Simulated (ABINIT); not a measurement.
# Mo (Im-3m): electron-phonon coupling, part 3 of 5

Wanted: the coupling constant λ of Mo (Im-3m) at ambient pressure.

ABINIT 10.8.3; DFT PBE, scalar-relativistic, plane waves, PseudoDojo norm-conserving pseudopotentials.

So far. Step 3 (Relaxation): The volume changes by +1.4 % in this run and stands +1.4 % from the first cell. Step 4 (Ground state): The cell stands at -0.57 GPa: the relaxation ran with a smoothed and higher cutoff, and the difference is a stress of the finite basis. The relaxed cell has a = 3.161 Å (conventional setting).

## Step 7: Interpolated phonon bands

anaddb transforms the dynamical matrices to force constants and back along the path; points of the mesh come back as solved, but for the sum rule and, in polar crystals, the LO-TO term at Γ; the rest is interpolation.

The input, anaddb.abi:

```
ddb_filepath "all_DDB"
output_file "anaddb.abo"
outdata_prefix "anaddb"
ifcflag 1
ngqpt 4 4 4
nqshft 1
q1shft 0.0 0.0 0.0
asr 1
chneut 0
dipdip 0
dipquad 0
quadquad 0
enunit 0
eivec 0
nph1l 62
qph1l 
    0.0 0.0 0.0 1.0
    0.05 -0.05 0.05 1.0
    0.1 -0.1 0.1 1.0
    0.15 -0.15 0.15 1.0
    0.2 -0.2 0.2 1.0
    0.25 -0.25 0.25 1.0
    0.3 -0.3 0.3 1.0
    0.35 -0.35 0.35 1.0
    0.4 -0.4 0.4 1.0
    0.45 -0.45 0.45 1.0
    0.5 -0.5 0.5 1.0
    0.45 -0.45 0.5 1.0
    0.4 -0.4 0.5 1.0
    0.35 -0.35 0.5 1.0
    0.3 -0.3 0.5 1.0
    0.25 -0.25 0.5 1.0
    0.2 -0.2 0.5 1.0
    0.15 -0.15 0.5 1.0
    0.1 -0.1 0.5 1.0
    0.05 -0.05 0.5 1.0
    0.0 0.0 0.5 1.0
    0.0 0.0 0.45 1.0
    0.0 0.0 0.4 1.0
    0.0 0.0 0.35 1.0
    0.0 0.0 0.3 1.0
    0.0 0.0 0.25 1.0
    0.0 0.0 0.2 1.0
    0.0 0.0 0.15 1.0
    0.0 0.0 0.1 1.0
    0.0 0.0 0.05 1.0
    0.0 0.0 0.0 1.0
    0.025 0.025 0.025 1.0
    0.05 0.05 0.05 1.0
    0.075 0.075 0.075 1.0
    0.1 0.1 0.1 1.0
    0.125 0.125 0.125 1.0
    0.15 0.15 0.15 1.0
    0.175 0.175 0.175 1.0
    0.2 0.2 0.2 1.0
    0.225 0.225 0.225 1.0
    0.25 0.25 0.25 1.0
    0.275 0.175 0.275 1.0
    0.3 0.1 0.3 1.0
    0.325 0.025 0.325 1.0
    0.35 -0.05 0.35 1.0
    0.375 -0.125 0.375 1.0
    0.4 -0.2 0.4 1.0
    0.425 -0.275 0.425 1.0
    0.45 -0.35 0.45 1.0
    0.475 -0.425 0.475 1.0
    0.5 -0.5 0.5 1.0
    0.25 0.25 0.25 1.0
    0.225 0.225 0.275 1.0
    0.2 0.2 0.3 1.0
    0.175 0.175 0.325 1.0
    0.15 0.15 0.35 1.0
    0.125 0.125 0.375 1.0
    0.1 0.1 0.4 1.0
    0.075 0.075 0.425 1.0
    0.05 0.05 0.45 1.0
    0.025 0.025 0.475 1.0
    0.0 0.0 0.5 1.0
```

The input, mrgddb.in:

```
all_DDB
merged
8
dfpt_gammao_DDB
dfpt_qo_DS1_DDB
dfpt_qo_DS2_DDB
dfpt_qo_DS3_DDB
dfpt_qo_DS4_DDB
dfpt_qo_DS5_DDB
dfpt_qo_DS6_DDB
dfpt_qo_DS7_DDB
```

Started as:

```
> mrgddb < mrgddb.in > mrgddb.log
> OMP_NUM_THREADS=1 anaddb anaddb.abi > anaddb.log
```

Numbers of over 12 decimals in the logs are rounded to 6 here.

anaddb.abo, the main output file:

```text
[banners, grids, parts of the stress and lines that vanish by symmetry left out]
-outvars_anaddb: echo values of input variables ----------------------

 Flags :
[...]
Phonon wavevector (reduced coordinates) :  0.00000  0.00000  0.00000
 Phonon energies in Hartree :
[...]
Phonon frequencies in cm-1    :
-  0.000000E+00  0.000000E+00  0.000000E+00
[...]
Phonon wavevector (reduced coordinates) :  0.05000 -0.05000  0.05000
 Phonon energies in Hartree :
[...]
Phonon frequencies in cm-1    :
-  3.683196E+01  3.683196E+01  6.472091E+01
[...]
Phonon wavevector (reduced coordinates) :  0.10000 -0.10000  0.10000
 Phonon energies in Hartree :
[...]
Phonon frequencies in cm-1    :
-  7.100844E+01  7.100844E+01  1.240893E+02
[...]
Phonon wavevector (reduced coordinates) :  0.15000 -0.15000  0.15000
 Phonon energies in Hartree :
[...]
Phonon frequencies in cm-1    :
-  1.008691E+02  1.008691E+02  1.744593E+02
  Phonon wavevector (reduced coordinates) :  0.20000 -0.20000  0.20000
 Phonon energies in Hartree :
[...]
Phonon frequencies in cm-1    :
-  1.260462E+02  1.260462E+02  2.139587E+02
  Phonon wavevector (reduced coordinates) :  0.25000 -0.25000  0.25000
 Phonon energies in Hartree :
[...]
Phonon frequencies in cm-1    :
-  1.468893E+02  1.468893E+02  2.409339E+02
  Phonon wavevector (reduced coordinates) :  0.30000 -0.30000  0.30000
 Phonon energies in Hartree :
[...]
Phonon frequencies in cm-1    :
-  1.636161E+02  1.636161E+02  2.528139E+02
  Phonon wavevector (reduced coordinates) :  0.35000 -0.35000  0.35000
 Phonon energies in Hartree :
[...]
Phonon frequencies in cm-1    :
-  1.760557E+02  1.760557E+02  2.474698E+02
  Phonon wavevector (reduced coordinates) :  0.40000 -0.40000  0.40000
 Phonon energies in Hartree :
[...]
Phonon frequencies in cm-1    :
-  1.841357E+02  1.841357E+02  2.269711E+02
  Phonon wavevector (reduced coordinates) :  0.45000 -0.45000  0.45000
 Phonon energies in Hartree :
[...]
Phonon frequencies in cm-1    :
-  1.883719E+02  1.883719E+02  2.016758E+02
  Phonon wavevector (reduced coordinates) :  0.50000 -0.50000  0.50000
 Phonon energies in Hartree :
[...]
Phonon frequencies in cm-1    :
-  1.896374E+02  1.896374E+02  1.896374E+02
  Phonon wavevector (reduced coordinates) :  0.45000 -0.45000  0.50000
 Phonon energies in Hartree :
[...]
Phonon frequencies in cm-1    :
-  1.890278E+02  1.923853E+02  1.927109E+02
  Phonon wavevector (reduced coordinates) :  0.40000 -0.40000  0.50000
 Phonon energies in Hartree :
[...]
Phonon frequencies in cm-1    :
-  1.872160E+02  1.999646E+02  2.005763E+02
  Phonon wavevector (reduced coordinates) :  0.35000 -0.35000  0.50000
 Phonon energies in Hartree :
[...]
Phonon frequencies in cm-1    :
-  1.842324E+02  2.100339E+02  2.107280E+02
[...]
Phonon wavevector (reduced coordinates) :  0.17500  0.17500  0.32500
 Phonon energies in Hartree :
[...]
Phonon frequencies in cm-1    :
-  2.039555E+02  2.067517E+02  2.244117E+02
  Phonon wavevector (reduced coordinates) :  0.15000  0.15000  0.35000
 Phonon energies in Hartree :
[...]
Phonon frequencies in cm-1    :
-  1.978244E+02  2.056925E+02  2.313722E+02
  Phonon wavevector (reduced coordinates) :  0.12500  0.12500  0.37500
 Phonon energies in Hartree :
[...]
Phonon frequencies in cm-1    :
-  1.895993E+02  2.043834E+02  2.389466E+02
  Phonon wavevector (reduced coordinates) :  0.10000  0.10000  0.40000
 Phonon energies in Hartree :
[...]
Phonon frequencies in cm-1    :
-  1.796718E+02  2.028201E+02  2.464760E+02
  Phonon wavevector (reduced coordinates) :  0.07500  0.07500  0.42500
 Phonon energies in Hartree :
[...]
Phonon frequencies in cm-1    :
-  1.690077E+02  2.011606E+02  2.532538E+02
  Phonon wavevector (reduced coordinates) :  0.05000  0.05000  0.45000
 Phonon energies in Hartree :
[...]
Phonon frequencies in cm-1    :
-  1.591698E+02  1.996677E+02  2.586266E+02
  Phonon wavevector (reduced coordinates) :  0.02500  0.02500  0.47500
 Phonon energies in Hartree :
[...]
Phonon frequencies in cm-1    :
-  1.520942E+02  1.986256E+02  2.620733E+02
  Phonon wavevector (reduced coordinates) :  0.00000  0.00000  0.50000
 Phonon energies in Hartree :
[...]
Phonon frequencies in cm-1    :
-  1.495002E+02  1.982512E+02  2.632603E+02
-
```

Wall time 0.53 s (1 thread of Arm Neoverse V2, shared host).

This step gave:

```yaml
lowest_frequency_on_the_path: 0 cm⁻¹
```

Anaddb. The phonon branches at the labelled points (cm⁻¹):

```csv
point,branch 1,branch 2,branch 3
Γ,0,0,0
H,190,190,190
N,150,198,263
Γ,0,0,0
P,211,211,211
H,190,190,190
jump to P,211,211,211
N,150,198,263
```

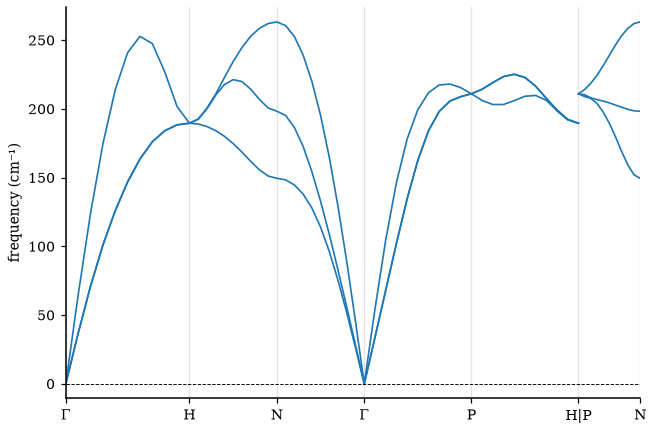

Phonon branches along the path.

All branches are real along the path.

## Step 8: Sums over the zone

Sums over the zone need many more wavevectors than were solved, so the interpolation is sampled on a dense mesh.

The input, anaddb.abi:

```
ddb_filepath "all_DDB"
output_file "anaddb.abo"
outdata_prefix "anaddb"
ifcflag 1
ngqpt 4 4 4
nqshft 1
q1shft 0.0 0.0 0.0
asr 1
chneut 0
dipdip 0
dipquad 0
quadquad 0
prtdos 2
ng2qpt 20 20 20
dosdeltae 4.5563e-06
ntemper 11
temperinc 100.0
tempermin 0.0
```

Started as:

```
> OMP_NUM_THREADS=1 anaddb anaddb.abi > anaddb.log
```

anaddb.abo, the main output file:

```text
[banners, grids, parts of the stress and lines that vanish by symmetry left out]
-outvars_anaddb: echo values of input variables ----------------------

 Flags :
     ifcflag         1
 Miscellaneous information :
         asr         1
      chneut         0
 Interatomic Force Constants Inputs :
      dipdip         0
     dipquad         0
    quadquad         0
      ifcana         0
      ifcout         0
 Description of grid 1 :
        brav         1
       ngqpt         4         4         4
      nqshft         1
      q1shft
                     0.00000000E+00  0.00000000E+00  0.00000000E+00
 Phonon DOS information :
   dosdeltae  4.55630000E-06
    dossmear  4.55633525E-06
 Description of grid 2 (Fourier interp. or BZ sampling):
      ng2qpt        20        20        20
      ngrids         4
      q2shft         0.00000000E+00  0.00000000E+00  0.00000000E+00

================================================================================

 read the DDB information and perform some checks

  ==== Info on the Cryst% object ====
 Real(R)+Recip(G) space primitive vectors, cartesian coordinates (Bohr,Bohr^-1):
 R(1)= -2.9870503  2.9870503  2.9870503  G(1)=  0.0000000  0.1673892  0.1673892
 R(2)=  2.9870503 -2.9870503  2.9870503  G(2)=  0.1673892  0.0000000  0.1673892
 R(3)=  2.9870503  2.9870503 -2.9870503  G(3)=  0.1673892  0.1673892  0.0000000
 Unit cell volume ucvol=  1.0660746E+02 bohr^3
 Angles (23,13,12)=  1.09471221E+02  1.09471221E+02  1.09471221E+02 degrees
 Time-reversal symmetry is present
 Reduced atomic positions [iatom, xred, symbol]:
    1)    0.0000000  0.0000000  0.0000000  Mo

 DDB file with 8 blocks has been read.

================================================================================

 Calculation of the interatomic forces

       Homogeneous q point set in the B.Z.
 Grid q points  :       64
  1)   0.00000000E+00  0.00000000E+00  0.00000000E+00
  2)   2.50000000E-01  0.00000000E+00  0.00000000E+00
  3)   5.00000000E-01  0.00000000E+00  0.00000000E+00
  4)  -2.50000000E-01  0.00000000E+00  0.00000000E+00
  5)   0.00000000E+00  2.50000000E-01  0.00000000E+00
  6)   2.50000000E-01  2.50000000E-01  0.00000000E+00
  7)   5.00000000E-01  2.50000000E-01  0.00000000E+00
  8)  -2.50000000E-01  2.50000000E-01  0.00000000E+00
  9)   0.00000000E+00  5.00000000E-01  0.00000000E+00
 10)   2.50000000E-01  5.00000000E-01  0.00000000E+00
 11)   5.00000000E-01  5.00000000E-01  0.00000000E+00
 12)  -2.50000000E-01  5.00000000E-01  0.00000000E+00
 13)   0.00000000E+00 -2.50000000E-01  0.00000000E+00
 14)   2.50000000E-01 -2.50000000E-01  0.00000000E+00
[...]
58)   2.50000000E-01  5.00000000E-01 -2.50000000E-01
 59)   5.00000000E-01  5.00000000E-01 -2.50000000E-01
 60)  -2.50000000E-01  5.00000000E-01 -2.50000000E-01
 61)   0.00000000E+00 -2.50000000E-01 -2.50000000E-01
 62)   2.50000000E-01 -2.50000000E-01 -2.50000000E-01
 63)   5.00000000E-01 -2.50000000E-01 -2.50000000E-01
 64)  -2.50000000E-01 -2.50000000E-01 -2.50000000E-01

 The interatomic forces have been obtained

================================================================================

 Calculation of phonon density of states

 Average speed of sound partial sums:     0.1871899954E-02 (at units)
-                                   =           4.0951 [km/s]

 Debye frequency from partial sums:     0.1538758372E-02 (Ha)
-                                 =     0.1012454372E+02 (THz)
-Debye temperature from partial sums:     0.4859014631E+03 (K)

 Average speed of sound:     0.2016064958E-02 (at units)
-                      =           4.4105 [km/s]

 Debye frequency from DOS:     0.1657266366E-02 (Ha)
-                        =     0.1090428886E+02 (THz)
-Debye temperature from DOS:     0.5233233277E+03 (K)

-
```

The job ended after 0.68 s (1 thread).

Read from the output:

| Item | Value |
| --- | --- |
| share of modes beyond 3i cm⁻¹ on the dense interpolated mesh | 0 |
| zero-point energy per atom | 35.44 meV |
| heat capacity at 300 K | 23.21 J/(mol atoms K) |
| vibrational entropy at 300 K | 28.81 J/(mol atoms K) |

The phonon density of states has structure finer than the step of the table below, so its rows give means over 20 cm⁻¹, whole bins alone (the curve runs from -30 to 292 cm⁻¹). Peaks (cm⁻¹: height): 202.0: 0.0384, 248.0: 0.0316.

Tetrahedra. The phonon density of states by wavenumber; means over each step:

```csv
wavenumber (cm⁻¹),phonon density of states (1/cm⁻¹/cell)
0,1.5e-6
20,6.2e-5
40,3.7e-4
60,9.4e-4
80,0.00183
100,0.00323
120,0.00557
140,0.0104
160,0.0194
180,0.0255
200,0.0327
220,0.0188
240,0.0251
260,0.00612
280,0
```

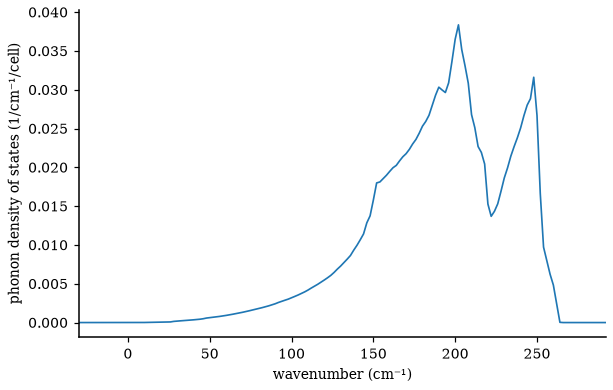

Phonon density of states against wavenumber.

Harmonic thermodynamic functions per atom, summed over the density of states scaled to three modes an atom; melting is ignored. Thermodynamic functions:

| T (K) | F_vib (meV/atom) | S (J/mol-atom/K) | C_V (J/mol-atom/K) |
| --- | --- | --- | --- |
| 0 | 35.44 | 0 | 0 |
| 50 | 35.3 | 1.217 | 3.951 |
| 100 | 33.24 | 7.229 | 13.87 |
| 200 | 18.95 | 19.75 | 21.27 |
| 300 | -6.46 | 28.81 | 23.21 |
| 400 | -39.99 | 35.6 | 23.95 |
| 500 | -79.78 | 40.99 | 24.3 |
| 600 | -124.6 | 45.44 | 24.49 |
| 700 | -173.7 | 49.22 | 24.61 |
| 800 | -226.5 | 52.52 | 24.69 |
| 900 | -282.5 | 55.43 | 24.74 |
| 1000 | -341.3 | 58.03 | 24.78 |

At 300 K the heat capacity has reached 93 % of the Dulong-Petit value.

## Step 9: Levels on a dense mesh

The coupling is a sum over pairs of states at the Fermi level and needs a much denser mesh than the density does.

The input, nscf.abi:

```
# bands on a dense mesh
iscf -2
getden_filepath "gso_DEN"
tolwfr 1.0d-16
nbdbuf 2
prtwf 1

# basis, mesh and filling
ecut 36.0
ngkpt 36 36 36
nshiftk 1
shiftk 0.0 0.0 0.0
istwfk *1
occopt 7
tsmear 0.01
nband 13
nstep 100
diemac 1000000.0
prtebands 0
prtgsr 0

# cell and atoms
acell 5.173722897 5.173722897 5.173722897
rprim 
    -0.5773502692 0.5773502692 0.5773502692
    0.5773502692 -0.5773502692 0.5773502692
    0.5773502692 0.5773502692 -0.5773502692
ntypat 1
znucl 42
natom 1
typat 1
xred 
    0.0 0.0 0.0
pp_dirpath "./pseudo"
pseudos "Mo.upf"
```

Started as:

```
> OMP_NUM_THREADS=1 mpirun -n 8 abinit nscf.abi > nscf.log
```

nscf.abo, the main output file:

```text
[banners, grids, parts of the stress and lines that vanish by symmetry left out]
- input  file    -> nscf.abi
- output file    -> nscf.abo
- root for input  files -> nscfi
[...]
Symmetries : space group Im -3 m (#229); Bravais cI (body-center cubic)
[...]
mpw =        1144          nfft =       27000          nkpt =        1240
[...]
== DATASET  1 ==================================================================
[...]
cutoff_energies: {ecut:  36.0, pawecutdg:  -1.0, }
[...]
-outvars: echo values of variables after computation
            acell      5.1737228970E+00  5.1737228970E+00  5.1737228970E+00 Bohr
================================================================================
```

Wall time 44 s (8 MPI ranks); 5.8 min of CPU time.

(Continued in part 4 of 5.)

[Host names and launcher messages were left out of these logs when they were recorded.]

[Logs are printed without paths, hosts, clocks, repeated set-up lines and the standing remarks that a program may print on its own settings, such as how far it seeks lower states.]

[Hosts, paths, dates, database ids (printed as entryN), source tags and the programs' standing remarks are cut or masked in the printed files.]
